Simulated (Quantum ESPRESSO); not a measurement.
# Bands of WS₂ along high-symmetry lines

WS₂ (space group P6₃/mmc, No. 194), a = 3.153 Å and c = 12.323 Å. The plot shows bands calculated in Quantum ESPRESSO with the PBE functional and spin–orbit coupling (a plane-wave cutoff of 1007 eV and 6 × 6 × 2 k-points). Dots are the computed points. Zero is the top of the valence band.

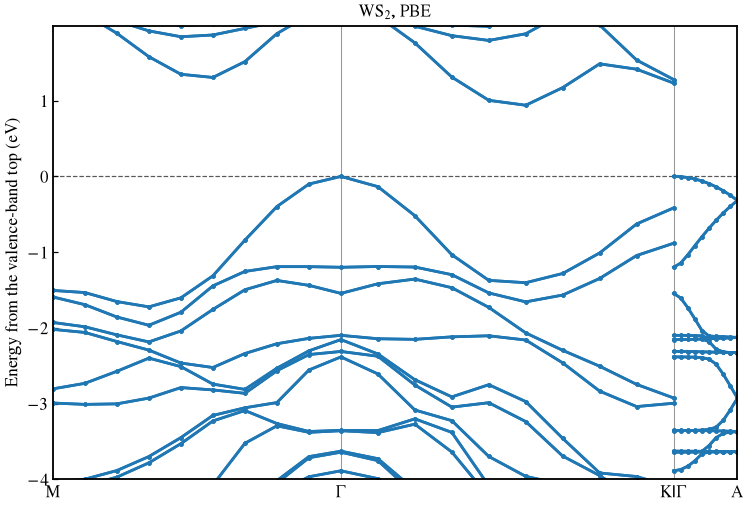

## Questions

1. Where on the path does the valence band peak?
2. Where is the bottom of the conduction band?
3. Is the gap on this path direct, and how large is it?

## Answers

1. At Γ.
2. Between K and Γ (about 44 % of the way from K).
3. Indirect, 0.94 eV; the smallest vertical gap is 1.65 eV.

Gaps from PBE tend to fall short of measured ones, often by a third or more.

Measured cost of this study's runs, whether or not they are used above (Quantum ESPRESSO's pw.x, PBE, spin-orbit, WS2, 6 atoms, cutoff 1006.8 eV), all on 4 MPI ranks of Arm Neoverse V2, shared host:

| run | k-mesh | wall time |
| --- | --- | --- |
| SCF | 6×6×2 | 1.9 min |
| bands at fixed density | – | 3.5 min |

Each time is that of one step. Some steps read the files of earlier runs, which need not all be listed here.

[This study's Quantum ESPRESSO runs used version 7.5.]
